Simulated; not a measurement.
# AlNi (Pm-3m): free strain along [001] against strain, fitted and tested on a withheld row

The database entry behind the starting cell differs from later determinations by our own check (about 0.2 % short), so it need not match the best structure at ambient conditions.

System: AlNi (Pm-3m), 1 Al and 1 Ni in the cell. From the study “AlNi (Pm-3m): modes against biaxial strain in the (001) plane”.

Method: DFT PBEsol, scalar-relativistic, plane waves, PAW; PAW set soft_1. Settings shared by all rows: cutoff 420 eV. The runs are without spin polarisation, although the cell has an odd electron count. The PAW files were made for PBE; the program adapts parts of them to the functional of the run, but their partial waves stay those of PBE, an approximation that was not tested in this session. Only the zone centre was solved, so an instability at another wavevector cannot show here.

Stress is positive in compression; energies are extrapolated to zero smearing, and E0 is that at rest; the edges not held and the atoms are relaxed in each cell; all runs use 16×16×16 k points and Methfessel-Paxton smearing of 0.2 eV.

Computed values, one withheld:

| strain (%) | free strain along [001] (%) |
| --- | --- |
| -4 | 6.42 |
| -3 | 4.48 |
| -2 | ? |
| -1 | 1.30 |
| 0 | 0.00 |
| 1 | -1.14 |
| 2 | -2.28 |
| 3 | -3.37 |
| 4 | -4.30 |

Choose a law, fit it, and give the withheld free strain along [001] (strain = -2 %).

**Law.** A free edge answers a strain in proportion at first, so a cubic holds the ratio and its change. In symbols, y = c0 + c1 x + c2 x² + c3 x³, both in %, with free strain along [001] in %.

**Fit.** Least squares on 8 rows gives c0 = 8.1411e-5, c1 = -1.2467, c2 = 0.065188 and c3 = -0.0059796.

| strain (%) | computed | fit | computed − fit |
| --- | --- | --- | --- |
| -4 | 6.42 | 6.413 | 0.007 |
| -3 | 4.48 | 4.488 | -0.008 |
| -1 | 1.30 | 1.318 | -0.018 |
| 0 | 0.00 | 0.000 | 0.000 |
| 1 | -1.14 | -1.187 | 0.047 |
| 2 | -2.28 | -2.280 | 0.000 |
| 3 | -3.37 | -3.315 | -0.055 |
| 4 | -4.30 | -4.326 | 0.026 |

At zero strain the ratio is −c1 = 1.25, which for a (001) plane of a cubic crystal is 2 C12/C11.

**Prediction.** At strain = -2 % the law predicts 2.802 %. The computed value is 2.83 %, 0.028 above the prediction (1.0 % of it). The row lies between fitted rows, so this is an interpolation. The miss is about equal to the rms residual of the fit, 0.028.

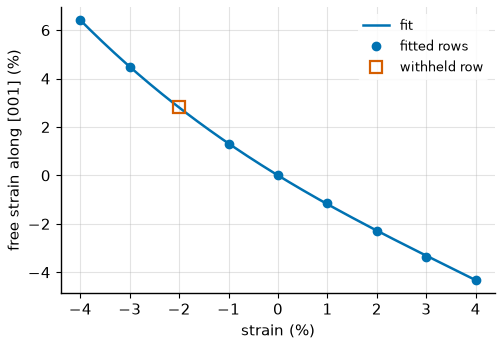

The rows, the fitted law and the withheld row.

Measured cost of this study's runs, whether or not they are used above (PBEsol, AlNi, 2 atoms, cutoff 420 eV), all on 4 threads of Intel Xeon at 2.50GHz (Skylake/Cascade Lake), shared host:

| run | k-mesh | runs | wall time |
| --- | --- | --- | --- |
| cell relaxation | 14×14×14 | 1 | 6.7 s |
| cell relaxation | 16×16×16 | 9 | 6.8 to 34 s each |
| DFPT phonons | 16×16×16 | 9 | 21 to 60 s each |

[Hosts, paths, dates, database ids (printed as entryN), source tags and the programs' standing remarks are cut or masked in the printed files.]
